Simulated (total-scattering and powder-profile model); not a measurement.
# Pair distribution function of CuAu₃

CuAu₃ in the cubic space group Pm3̄m, with a = 3.980 Å. The reduced pair distribution function G(r) below was computed from this structure for X-rays, with data up to Q = 25 Å⁻¹.

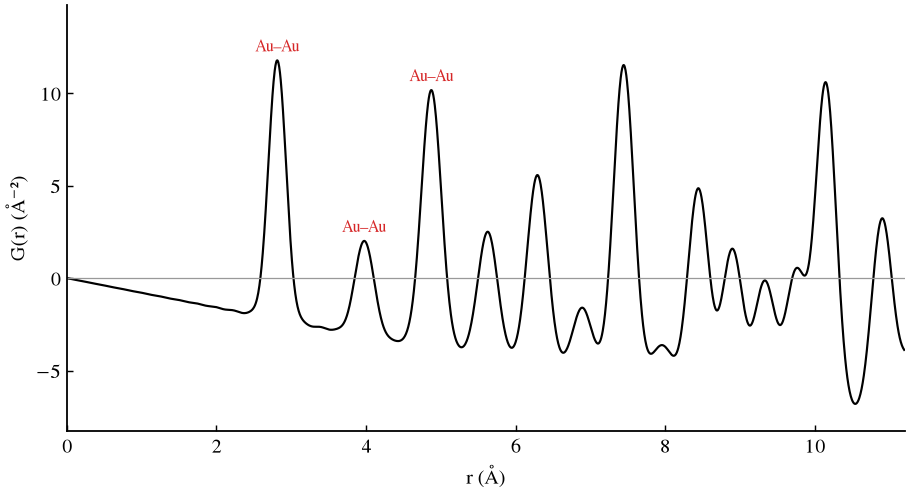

The first peak, at 2.81 Å, comes from Au–Au pairs: in the structure Au has eight Au neighbours at 2.81 Å. Cu–Au pairs at 2.81 Å lie under the same peak or beside it. Next come Au–Au pairs at 3.98 Å and Cu–Cu pairs at 3.98 Å. Below the first distance there are no pairs, so G(r) falls along −4πρ₀r, here with ρ₀ = 0.063 atoms/Å³. With X-rays a pair counts by the product of its electrons: Au–Au weighs 7.4 times as much as Cu–Cu.

| pair | distance (Å) | neighbours per first atom |
| --- | --- | --- |
| Au–Au | 2.81 | 8 |
| Cu–Au | 2.81 | 12 |
| Au–Au | 3.98 | 6 |
| Cu–Cu | 3.98 | 6 |
| Au–Au | 4.87 | 16 |
| Cu–Au | 4.87 | 24 |
| Au–Au | 5.63 | 12 |
